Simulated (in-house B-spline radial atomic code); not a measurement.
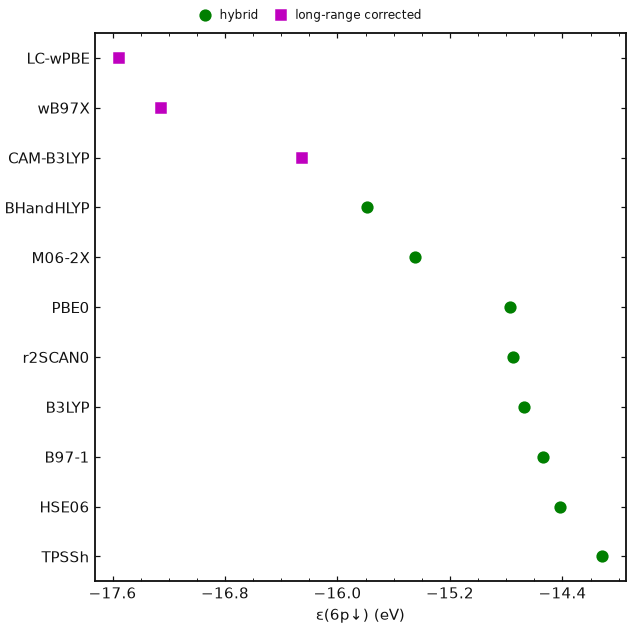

The At⁺ ion in the configuration [Xe] 4f14 5d10 6s2 6p4 (high spin). All runs are non-relativistic, spin-polarised and spherical, computed with an in-house B-spline radial code. The plot shows the eigenvalue (eV) of the 6p down orbital by 11 methods.

Rank the methods.

Answer. The deepest is LC-wPBE (−17.6) and the shallowest TPSSh (−14.1), a spread of 3.43 eV. In order (eV): LC-wPBE (−17.6), wB97X (−17.3), CAM-B3LYP (−16.3), BHandHLYP (−15.8), M06-2X (−15.5), PBE0 (−14.8), r2SCAN0 (−14.8), B3LYP (−14.7), B97-1 (−14.5), HSE06 (−14.4), TPSSh (−14.1). The semi-empirical ionisation energy (NIST) is 17.9 eV, and minus the eigenvalue comes closest to it for LC-wPBE.

Cost: 11 timed runs behind this took 0.91 to 7.9 s of wall time each (median 1.1 s), on one thread (processor not recorded).
